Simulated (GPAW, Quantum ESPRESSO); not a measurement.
# S K-edge XANES of Na2S (Fm-3m), part 4 of 4

Aim: the S K edge of Na2S (Fm-3m) by two routes, a Lanczos recursion (XSpectra) and a sum over empty bands (GPAW), to see which features are robust.

Quantum ESPRESSO 7.5 and GPAW 26.7.0; core-hole supercells, plane-wave PAW LDA.

So far. Step 12 (The field without a hole (GPAW)): The mesh shows a gap of 2.24 eV, so the hole is first treated in a charged cell, without the excited electron. Step 13 (Spectrum without a core hole, S atom 1 (GPAW)): Main maxima below 24 eV (height): 2.5 eV (0.98), 5.0 eV (2.13), 11.6 eV (1.67), 15.0 eV (1.28) and 18.6 eV (1.05). 

The database entry behind the starting cell differs from later determinations by our own check (about 0.15 % long), so it need not match the best structure at ambient conditions.

### 15. Spectrum with FCH, S atom 1 (GPAW)

Level of this step: X-ray absorption from dipole matrix elements to empty bands, plane-wave PAW LDA (GPAW).

The holes are 6.5 Å apart. The excited electron is left out and a uniform background balances the charge. After the field has converged, empty bands are computed with the density fixed and the dipole matrix elements are summed.

The input, xas.py:

```python
import numpy as np
from ase import Atoms
from ase.parallel import parprint, paropen
from gpaw import GPAW, PW, FermiDirac, Mixer, MixerDif, setup_paths
from gpaw.test import gen
setup_paths.insert(0, '.')
gen('S', name='fch1s', xcname='LDA', corehole=(1, 0, 1), write_xml=True)
from gpaw.mpi import world
world.barrier()

atoms = Atoms('S4Na8',
    cell=[[0, 0, 6.547],
     [6.547, 0, 0],
     [0, 6.547, 0]],
    scaled_positions=[[0, 0, 0],
     [0, 0.5, 0.5],
     [0.5, 0.5, 0],
     [0.5, 0, 0.5],
     [0.75, 0.75, 0.75],
     [0.75, 0.25, 0.25],
     [0.25, 0.25, 0.75],
     [0.25, 0.75, 0.25],
     [0.25, 0.25, 0.25],
     [0.25, 0.75, 0.75],
     [0.75, 0.75, 0.25],
     [0.75, 0.25, 0.75]],
    pbc=True)
atoms.calc = calc = GPAW(legacy_gpaw=True, mode=PW(500, force_complex_dtype=True), xc='LDA', setups={0: 'fch1s'},
    kpts={'size': (3, 3, 3), 'gamma': True}, occupations=FermiDirac(0.02),
    charge=0, mixer=Mixer(0.1, 5, 50), maxiter=150,
    convergence={'density': 0.0001, 'eigenstates': 1e-6}, txt='scf.txt')
energy = atoms.get_potential_energy() + calc.get_reference_energy()
ef = calc.get_fermi_level()
out = dict(energy=energy, fermi=ef, forces=atoms.get_forces().tolist())
parprint(f'all-electron energy {energy:.4f} eV, Fermi level {ef:.4f} eV')
ev = np.array([[calc.get_eigenvalues(k, s) for k in range(len(calc.get_ibz_k_points()))] for s in range(calc.get_number_of_spins())])
out['homo'], out['lumo'], out['counts'] = ev[ev < ef].max(), ev[ev > ef].min(), sorted(set((ev < ef).sum((0, 2)).tolist()))
out['filled'] = (ev[:, 0] < ef).sum(1).tolist()

from ase.units import Ha
from gpaw.xas import dipole_matrix_elements
nb = int(calc.get_number_of_electrons() / 2) + 169
top, nb = nb, nb + 8 + nb // 12
nscf = calc.fixed_density(kpts={'size': (4, 4, 4), 'gamma': True}, nbands=nb,
    convergence={'bands': top, 'eigenstates': 5e-3}, maxiter=60, txt='nscf.txt')
cell = atoms.cell.array
ops = [cell.T @ U.T @ np.linalg.inv(cell.T) for U in nscf.wfs.kd.symmetry.op_scc]
filled = [40]  # bands filled in the ground state, by spin
E = np.arange(-6, 34, 0.1)
fwhm = np.interp(E, [4, 25], [0.9, 3.5])
Y, X, zero, highest = 0, 0, 1e9, 1e9
for spin in range(nscf.get_number_of_spins()):
    wfs = nscf.wfs
    mine = wfs.bd.get_slice()  # this rank's bands
    A = dipole_matrix_elements(wfs.setups[0])
    eps = np.zeros((wfs.kd.nibzkpts, nb))
    d = np.zeros((3, A.shape[1], wfs.kd.nibzkpts, nb), complex)
    for kpt in wfs.kpt_u:
        if kpt.s == spin and 0 in kpt.P_ani:
            eps[kpt.k, mine] = kpt.eps_n * Ha
            d[:, :, kpt.k, mine] = (kpt.weight * wfs.nspins / 2) ** 0.5 * np.inner(A, kpt.P_ani[0])
    world.sum(eps)
    world.sum(d)
    T = np.einsum('amkn,bmkn->abkn', d, d.conj()).real
    T = sum(np.einsum('ai,ijkn,bj->abkn', R, T, R) for R in ops) / len(ops)
    empty = np.ones_like(eps, bool) & (np.arange(nb) >= filled[spin])
    zero, highest = min(zero, eps[empty].min()), min(highest, eps[:, top - 1].min())
    lines = [(eps, T, empty)] if spin == 0 else lines + [(eps, T, empty)]
for eps, T, empty in lines:
    f = np.einsum('aakn->akn', T).reshape(3, -1)
    x = eps.ravel() - zero
    w = np.interp(x, E, fwhm) / 2.35482
    g = np.exp(-0.5 * ((E[:, None] - x) / w) ** 2) / (w * (2 * np.pi) ** 0.5)
    Y = Y + (f * empty.ravel()) @ g.T
    X = X + (f * ~empty.ravel()) @ g.T
out.update(E=E.round(2).tolist(), xas=Y.tolist(), xes=X.tolist(), zero=zero, valid=highest - zero, nk=len(eps), nb=nb)
for i in range(0, len(E), 10):
    parprint(f'{E[i]:7.2f}', *(f'{v:10.3e}' for v in Y[:, i]))
import json
with paropen('out.json', 'w') as f:
    json.dump(out, f)
```

Run with:

```sh
OMP_NUM_THREADS=1 mpirun -n 4 gpaw python xas.py
```

Numbers of over 12 decimals in the logs are rounded to 6 here.

The program printed:

```text
Input parameters:
  convergence: {density: 0.0001,
                eigenstates: 1e-06}
  kpts: {gamma: True,
         size: (3, 3, 3)}
  maxiter: 150
  mixer: {backend: pulay,
          beta: 0.1,
          method: separate,
          nmaxold: 5,
          weight: 50}
  mode: {ecut: 500.0,
         force_complex_dtype: True,
         name: pw}
  occupations: {fixmagmom: False,
                name: fermi-dirac,
                width: 0.02}
  setups: {0: fch1s}

Initialize ...

[... PAW data sets ...]

Reference energy: -76002.974262  # eV

Spin-paired calculation

[... convergence settings ...]
Symmetries present (total): 48
  [... symmetry matrices ...]

27 k-points: 3 x 3 x 3 Monkhorst-Pack grid
4 k-points in the irreducible part of the Brillouin zone
       k-points in crystal coordinates                weights
   0:     0.00000000    0.00000000    0.00000000          1/27
   1:     0.33333333    0.00000000    0.00000000          6/27
   2:     0.33333333    0.33333333    0.00000000         12/27
   3:     0.33333333    0.33333333    0.33333333          8/27

Wave functions: Plane wave expansion
  Cutoff energy: 500.000 eV
  Number of coefficients (min, max): 7100, 7151
  Pulay-stress correction: 0.000000 eV/Ang^3 (de/decut=0.000000)
  Using FFTW library
  Wavefunction extrapolation:
    Improved wavefunction reuse through dual PAW basis

Occupation numbers: Fermi-Dirac:
  width: 0.0200  # eV

Eigensolver
   Davidson(niter=2)

Densities:
  Coarse grid: 35*35*35 grid
  Fine grid: 70*70*70 grid
  Total Charge: 1.000000

Density mixing:
  Method: separate
  Backend: pulay
  Linear mixing parameter: 0.1
  old densities: 5
  Width of damping distribution: 1.1
  Damping of long wavelength oscillations: 50

[... Hamiltonian set-up ...]
Number of atoms: 12
Number of atomic orbitals: 72
Number of bands in calculation: 52
Number of valence electrons: 80
Bands to converge: occupied

... initialized

Initializing position-dependent things.

Density initialized from atomic densities
Creating initial wave functions:
  52 bands from LCAO basis set

              Na      Na
            Na      Na

         S
              NS      Na
            Na      Na

                 S
       S

Atomic positions and initial magnetic moments

Positions:
   0 S      0.000000    0.000000    0.000000    ( 0.0000,  0.0000,  0.0000)
   1 S      3.273500    3.273500    0.000000    ( 0.0000,  0.0000,  0.0000)
   2 S      3.273500    0.000000    3.273500    ( 0.0000,  0.0000,  0.0000)
   3 S      0.000000    3.273500    3.273500    ( 0.0000,  0.0000,  0.0000)
   4 Na     4.910250    4.910250    4.910250    ( 0.0000,  0.0000,  0.0000)
   5 Na     1.636750    1.636750    4.910250    ( 0.0000,  0.0000,  0.0000)
   6 Na     1.636750    4.910250    1.636750    ( 0.0000,  0.0000,  0.0000)
   7 Na     4.910250    1.636750    1.636750    ( 0.0000,  0.0000,  0.0000)
   8 Na     1.636750    1.636750    1.636750    ( 0.0000,  0.0000,  0.0000)
   9 Na     4.910250    4.910250    1.636750    ( 0.0000,  0.0000,  0.0000)
  10 Na     4.910250    1.636750    4.910250    ( 0.0000,  0.0000,  0.0000)
  11 Na     1.636750    4.910250    4.910250    ( 0.0000,  0.0000,  0.0000)

Unit cell:
           periodic     x           y           z      points  spacing
  1. axis:    yes    0.000000    0.000000    6.547000    35     0.1871
  2. axis:    yes    6.547000    0.000000    0.000000    35     0.1871
  3. axis:    yes    0.000000    6.547000    0.000000    35     0.1871

  Lengths:   6.547000   6.547000   6.547000
  Angles:   90.000000  90.000000  90.000000

Effective grid spacing dv^(1/3) = 0.1871

iter:   1   -60.433083
iter:   2   -59.546976   -1.56  -1.18
iter:   3   -57.964918   -1.69  -1.24
iter:   4   -57.871288   -2.74  -1.48
iter:   5   -57.822095   -2.85  -1.64
iter:   6   -57.817872   -3.61  -2.55
iter:   7   -57.816093c  -4.08  -2.76
iter:   8   -57.814742c  -4.96  -2.64
iter:   9   -57.814361c  -4.84  -2.81
iter:  10   -57.814186c  -5.13  -3.16
iter:  11   -57.814184c  -6.00c -3.59
iter:  12   -57.814183c  -6.80c -3.82
iter:  13   -57.814179c  -6.78c -4.02c

Converged after 13 iterations.

Dipole moment: (0.000000, 0.000000, -0.000000) |e|*Ang

Energy contributions relative to reference atoms: (reference = -76002.974262)

Kinetic:        +36.120301
Potential:      -48.260841
External:        +0.000000
XC:             -45.258168
Entropy (-ST):   -0.000000
Local:           -0.415472
SIC:             +0.000000
--------------------------
Free energy:    -57.814179
Extrapolated:   -57.814179

Showing only first 2 kpts
 Kpt  Band  Eigenvalues  Occupancy
  0    38      0.23067    2.00000
  0    39      0.23067    2.00000
  0    40      2.12513    0.00000
  0    41      3.70510    0.00000

  1    38      0.14451    2.00000
  1    39      0.14451    2.00000
  1    40      3.04247    0.00000
[...]
Fermi level: 0.78638

Gap: 1.881 eV
Transition (v -> c):
  (s=0, k=2, n=39, [0.33, 0.33, 0.00]) -> (s=0, k=0, n=40, [0.00, 0.00, 0.00])
Direct/indirect transitions are different
Direct gap: 1.894 eV
Transition at: (s=0, k=0, n=39, [0.00, 0.00, 0.00])

Forces in eV/Ang:
  0 S    -0.00000   -0.00000   -0.00000
  1 S     0.00000    0.00000   -0.00000
  2 S     0.00000   -0.00000    0.00000
  3 S    -0.00000    0.00000    0.00000
  4 Na   -0.26362   -0.26362   -0.26362
  5 Na    0.26362    0.26362   -0.26362
  6 Na    0.26362   -0.26362    0.26362
  7 Na   -0.26362    0.26362    0.26362
  8 Na    0.26362    0.26362    0.26362
  9 Na   -0.26362   -0.26362    0.26362
 10 Na   -0.26362    0.26362   -0.26362
 11 Na    0.26362   -0.26362   -0.26362
Scalar-relativistic atomic LDA calculation for S (Sulfur, Z=16)
Core hole in 1s state (1s occupation: 1.0)
450 radial gridpoints.
|------------------------------------------------|
|------------------------------------------------|
[... the atom generator's iteration count ...]

Energy contributions:
-------------------------
Kinetic:     +307.027779
XC:           -20.036781
Potential:   -593.463960
-------------------------
Total:       -306.472962

state      eigenvalue         ekin         rmax
-----------------------------------------------
1s^1.0 :   -94.587655   125.271961        0.063
2s^2.0 :    -9.346963    20.537295        0.374
2p^6.0 :    -7.528664    20.376522        0.303
3s^2.0 :    -1.141348     3.532854        1.290
3p^4.0 :    -0.722112     2.839097        1.384
-----------------------------------------------
(units: Bohr and Hartree)

Generating PAW setup
Kinetic energy of the core from tauc = 289.375410
Cutoffs:
rc(s)=1.840
rc(p)=1.850
rc(d)=1.700
rc(vbar)=1.720
rc(comp)=1.430
rc(nct)=1.850

Kinetic energy of the core states: 288.605682
Charge: 1.0
Core electrons: 9.0
Valence electrons: 6.0
Pseudo-core charge: 0.024693
Shape function alpha=4.890
Pseudo-electron charge 6.344591
state    eigenvalue         norm
--------------------------------
3s(2) :    -1.141348     1.235204
*s    :    -0.141348
3p(4) :    -0.722112     0.962372
*p    :     0.277888
*d    :     0.000000
--------------------------------

Diagonalizing with gridspacing h=0.050

state   all-electron     PAW
-------------------------------
3s:      -1.141348    -1.142157
3p:      -0.722112    -0.722797
*d:                   -0.153507
*f:                   -0.016109
-------------------------------
all-electron energy -76060.7884 eV, Fermi level 0.7864 eV
[...]
31.00  2.781e-06  2.781e-06  2.781e-06
  32.00  2.614e-06  2.614e-06  2.614e-06
  33.00  2.476e-06  2.476e-06  2.476e-06
```

The S K spectrum, S atom 1, full core hole (charged cell) (energy from the lowest empty level; intensity scaled to a mean of 1 over the first 20 eV):

| E (eV) | intensity |
| --- | --- |
| -2.0 | 0.00 |
| -0.5 | 0.00 |
| 1.0 | 0.18 |
| 2.5 | 0.90 |
| 4.0 | 1.95 |
| 5.5 | 1.26 |
| 7.0 | 0.47 |
| 8.5 | 0.70 |
| 10.0 | 1.58 |
| 11.5 | 1.30 |
| 13.0 | 0.93 |
| 14.5 | 1.20 |
| 16.0 | 1.01 |
| 17.5 | 0.87 |
| 19.0 | 0.89 |
| 20.5 | 0.82 |
| 22.0 | 0.63 |
| 23.5 | 0.49 |
| 25.0 | 0.41 |
| 26.5 | 0.55 |
| 28.0 | 0.81 |
| 29.5 | 1.01 |
| 31.0 | 1.06 |

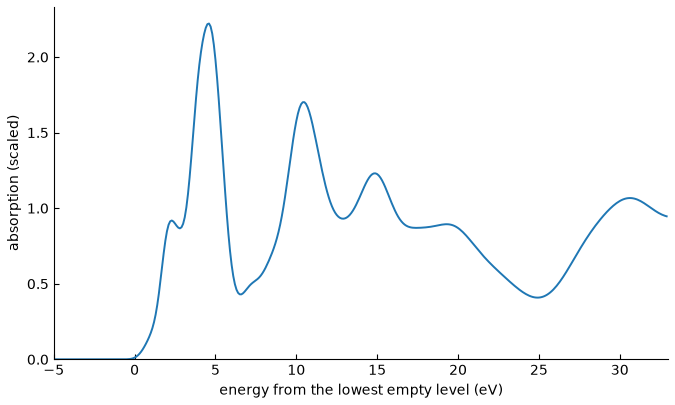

The S K edge, S atom 1, full core hole (charged cell): main maxima at 4.6, 10.5 and 14.9 eV.

Main maxima below 24 eV (height): 2.3 eV (0.92), 4.6 eV (2.22), 10.5 eV (1.70) and 14.9 eV (1.23). 

The hole costs E(hole) − E(ground) = 2470.83 eV, and the lowest empty level of the hole cell on the spectrum's mesh lies at 2.12 eV, which puts the zero at 2472.95 eV. With the free-atom term of -16.82 eV for this edge, the photon energy is 2456.13 eV.

### 16. Excitation energy, S atom 1 (GPAW)

With the excited electron kept in the cell the system stays neutral, and the energy difference is an excitation energy by itself. In a small cell that electron takes up a good share of the lowest empty band, or all of one, which shifts the value from the true onset.

Changed against the first core-hole run: core hole to XCH, with the smearing that suits a partly filled band.

The input, scf.py:

```python
import numpy as np
from ase import Atoms
from ase.parallel import parprint, paropen
from gpaw import GPAW, PW, FermiDirac, Mixer, MixerDif, setup_paths
from gpaw.test import gen
setup_paths.insert(0, '.')
gen('S', name='fch1s', xcname='LDA', corehole=(1, 0, 1), write_xml=True)
from gpaw.mpi import world
world.barrier()

atoms = Atoms('S4Na8',
    cell=[[0, 0, 6.547],
     [6.547, 0, 0],
     [0, 6.547, 0]],
    scaled_positions=[[0, 0, 0],
     [0, 0.5, 0.5],
     [0.5, 0.5, 0],
     [0.5, 0, 0.5],
     [0.75, 0.75, 0.75],
     [0.75, 0.25, 0.25],
     [0.25, 0.25, 0.75],
     [0.25, 0.75, 0.25],
     [0.25, 0.25, 0.25],
     [0.25, 0.75, 0.75],
     [0.75, 0.75, 0.25],
     [0.75, 0.25, 0.75]],
    pbc=True)
atoms.calc = calc = GPAW(legacy_gpaw=True, mode=PW(500, force_complex_dtype=True), xc='LDA', setups={0: 'fch1s'},
    kpts={'size': (3, 3, 3), 'gamma': True}, occupations=FermiDirac(0.04),
    charge=-1, mixer=Mixer(0.1, 5, 50), maxiter=150,
    convergence={'density': 0.0001, 'eigenstates': 1e-6}, txt='scf.txt')
energy = atoms.get_potential_energy() + calc.get_reference_energy()
ef = calc.get_fermi_level()
out = dict(energy=energy, fermi=ef, forces=atoms.get_forces().tolist())
parprint(f'all-electron energy {energy:.4f} eV, Fermi level {ef:.4f} eV')
ev = np.array([[calc.get_eigenvalues(k, s) for k in range(len(calc.get_ibz_k_points()))] for s in range(calc.get_number_of_spins())])
out['homo'], out['lumo'], out['counts'] = ev[ev < ef].max(), ev[ev > ef].min(), sorted(set((ev < ef).sum((0, 2)).tolist()))
out['filled'] = (ev[:, 0] < ef).sum(1).tolist()
import json
with paropen('out.json', 'w') as f:
    json.dump(out, f)
```

Run with:

```sh
OMP_NUM_THREADS=1 mpirun -n 4 gpaw python scf.py
```

The program printed:

```text
Input parameters:
  charge: -1
  convergence: {density: 0.0001,
                eigenstates: 1e-06}
  kpts: {gamma: True,
         size: (3, 3, 3)}
  maxiter: 150
  mixer: {backend: pulay,
          beta: 0.1,
          method: separate,
          nmaxold: 5,
          weight: 50}
  mode: {ecut: 500.0,
         force_complex_dtype: True,
         name: pw}
  occupations: {fixmagmom: False,
[...]
--------------------------------
3s(2) :    -1.141348     1.235204
*s    :    -0.141348
3p(4) :    -0.722112     0.962372
*p    :     0.277888
*d    :     0.000000
--------------------------------

Diagonalizing with gridspacing h=0.050

state   all-electron     PAW
-------------------------------
3s:      -1.141348    -1.142157
3p:      -0.722112    -0.722797
*d:                   -0.153507
*f:                   -0.016109
-------------------------------
all-electron energy -76057.6111 eV, Fermi level 3.5047 eV
[key lines of the parts left out:]
Converged after 14 iterations.
Dipole moment: (-0.000000, -0.000000, -0.000000) |e|*Ang
Free energy:    -54.651405
Fermi level: 3.50468
```

The total-energy difference is 2474.00 eV. With the free-atom term of -16.82 eV for this edge, the photon energy is 2457.18 eV.

### 17. The two programs side by side

The line shapes differ (Lorentzian half width 0.4 eV up to 4 eV, rising linearly to 1.75 eV at 25 eV (not a setting of the program: the run's 0.4 eV curve was folded afterwards with a further Lorentzian above 4 eV), against Gaussian full width 0.9 eV up to 4 eV, rising linearly to 3.5 eV at 25 eV), so both get a further Gaussian of 1.5 eV full width before they are compared; the Lorentzian tails remain.

```
E (eV)  XSpectra  GPAW
 -2.00      0.06  0.00
 -1.25      0.08  0.00
 -0.50      0.11  0.01
  0.25      0.19  0.08
  1.00      0.37  0.27
  1.75      0.65  0.59
  2.50      0.92  0.89
  3.25      1.23  1.25
  4.00      1.59  1.73
  4.75      1.63  1.82
  5.50      1.26  1.29
  6.25      0.87  0.71
  7.00      0.73  0.52
  7.75      0.76  0.58
  8.50      0.88  0.77
  9.25      1.09  1.09
 10.00      1.30  1.43
 10.75      1.35  1.51
 11.50      1.24  1.31
 12.25      1.10  1.08
 13.00      1.04  0.99
 13.75      1.06  1.05
 14.50      1.10  1.15
 15.25      1.07  1.14
 16.00      0.99  1.02
 16.75      0.93  0.92
 17.50      0.90  0.88
 18.25      0.88  0.88
 19.00      0.87  0.88
 19.75      0.85  0.87
 20.50      0.80  0.81
 21.25      0.74  0.72
 22.00      0.68  0.64
 22.75      0.64  0.56
 23.50      0.60  0.49
 24.25      0.57  0.44
 25.00      0.57  0.43
 25.75      0.60  0.47
 26.50      0.67  0.56
 27.25      0.75  0.68
 28.00      0.83  0.80
 28.75      0.89  0.91
 29.50      0.94  0.99
 30.25      0.97  1.04
 31.00      0.98  1.05
 31.75      0.96  1.01
```

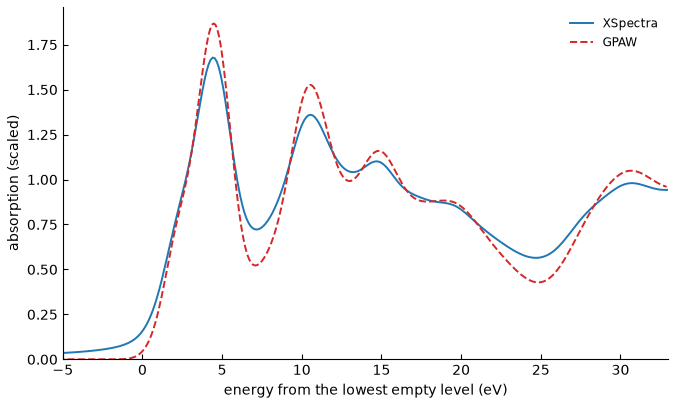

XSpectra and GPAW after a common extra broadening.

|  | XSpectra | GPAW |
| --- | --- | --- |
| k mesh of the spectrum | 4×4×4 | 4×4×4 |
| cutoff (eV) | 844 | 500 |
| highest intensity below 16 eV after the common broadening, eV (height) | 4.4 (1.68) | 4.5 (1.87) |
| zero, corrected photon energy (eV) | 2456.6 | 2456.1 |
| core time, hole field and spectrum | 13 min | — |

### 18. What the core hole does

XSpectra's curves. Both curves are counted from their own zero, so only the shift of weight within the empty states shows.

```csv
E (eV),no hole,FCH
-2.0,0.04,0.04
-1.0,0.05,0.06
0.0,0.10,0.10
1.0,0.27,0.28
2.0,0.74,0.80
3.0,0.73,0.94
4.0,1.18,1.65
5.0,1.88,1.70
6.0,1.03,0.75
7.0,0.87,0.64
8.0,0.64,0.65
9.0,0.69,0.83
10.0,0.85,1.68
11.0,1.32,1.55
12.0,1.85,1.00
13.0,0.65,1.00
14.0,1.09,0.95
15.0,1.44,1.52
16.0,1.07,0.75
17.0,0.90,0.97
18.0,1.17,0.87
19.0,0.98,0.95
20.0,0.97,0.93
21.0,0.85,0.76
22.0,0.90,0.71
23.0,0.66,0.58
24.0,0.39,0.44
25.0,0.36,0.42
26.0,0.34,0.39
27.0,0.70,0.72
28.0,0.63,1.05
29.0,0.87,0.88
30.0,1.07,1.30
31.0,0.90,1.24
32.0,0.80,0.87
```

With each curve scaled to its own mean, the area from −2 to 6 eV with the hole is 5.9 against 5.5, and the centre of weight from −1 to 20 eV moves by -0.4 eV (first and strongest maxima below 20 eV: 2.6 eV (0.92), 5.0 eV (1.89), 11.7 eV (2.04) and 14.8 eV (1.56) without the hole, 4.7 eV (1.91), 10.2 eV (1.80) and 14.8 eV (1.57) with it); the shape changes all the same, by 28 % r.m.s.

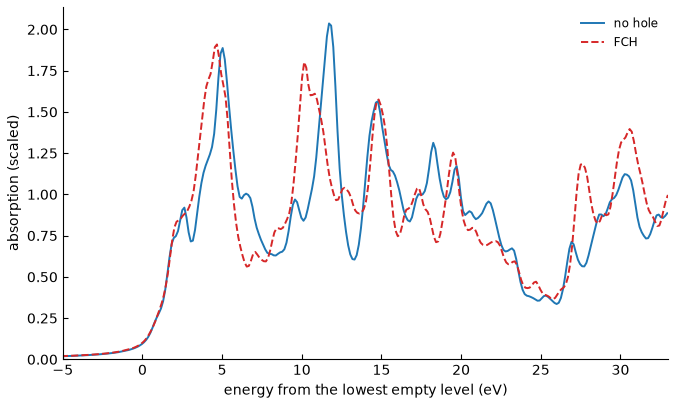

The S K edge with and without the core hole, each from its own zero; the highest intensity below 16 eV lies at 4.7 eV with the hole.

### 19. Outcome

| Quantity | Value |
| --- | --- |
| absorber and edge | S K, atom 1 of the ground-state input (counted from 1) |
| surroundings | 8 Na at 2.83 Å (cubic, site symmetry m-3m) |
| highest intensity below 16 eV (XSpectra, narrow line) | 4.7 eV above the zero, height 1.91 |
| photon energy of the zero, with the added terms | 2456.6 eV (raw 2473.4 eV; LDA puts this hole about 9 eV below PBE, itself good to a few eV) |

In words: The two programs agree closely: 11 % r.m.s. remains over the first 14 eV after a relative shift of 0.0 eV, and their photon-energy zeros differ by 0.5 eV. What differs may come from the PAW partial waves, meshes, cutoffs and line shapes. In XSpectra the S K edge of atom 1, with 8 Na at 2.83 Å (cubic, site symmetry m-3m), has its highest intensity of the first 16 eV at 4.7 eV above the zero, near 2461 eV in photon energy (LDA puts this hole about 9 eV below PBE, itself good to a few eV), 1.9 times the mean level of the first 20 eV (Lorentzian half width 0.4 eV). In XSpectra: With each curve scaled to its own mean, the area from −2 to 6 eV with the hole is 5.9 against 5.5, and the centre of weight from −1 to 20 eV moves by -0.4 eV (first and strongest maxima below 20 eV: 2.6 eV (0.92), 5.0 eV (1.89), 11.7 eV (2.04) and 14.8 eV (1.56) without the hole, 4.7 eV (1.91), 10.2 eV (1.80) and 14.8 eV (1.57) with it); the shape changes all the same, by 28 % r.m.s. In GPAW: With each curve scaled to its own mean, the area from −2 to 6 eV with the hole is 6.2 against 5.7, and the centre of weight from −1 to 20 eV moves by -0.3 eV (first and strongest maxima below 20 eV: 2.5 eV (0.98), 5.0 eV (2.13), 11.6 eV (1.67) and 15.0 eV (1.28) without the hole, 2.3 eV (0.92), 4.6 eV (2.22), 10.5 eV (1.70) and 14.9 eV (1.23) with it); the shape changes all the same, by 26 % r.m.s. In XSpectra the neutral-cell energy lies +1.1 eV from the charged-cell zero, a gap made of the charged-cell error and of where the added electron settles. In GPAW the neutral-cell energy lies +1.1 eV from the charged-cell zero, a gap made of the charged-cell error and of where the added electron settles. Lifetime broadening is put in by hand, and intensities beyond about 20 eV depend on it and on the partial waves; weight that the partial waves miss at high energy is lost. The structure is a published determination, not relaxed.

[Banner, clock and machine lines of the logs are left out without a mark of their own.]

[Logs are printed without paths, hosts, clocks, repeated set-up lines and the standing remarks that a program may print on its own settings, such as how far it seeks lower states.]

[Hosts, paths, dates, database ids (printed as entryN), source tags and the programs' standing remarks are cut or masked in the printed files.]

[Lists of maxima count a maximum above −3 eV only where it reaches 4 % of the highest in the window and stands out from its surroundings by 2 % of it (1.5 % where it reaches 55 %); shoulders and weaker maxima are passed over, and of the rest the first, up to two pre-edge ones and the few strongest are named.]
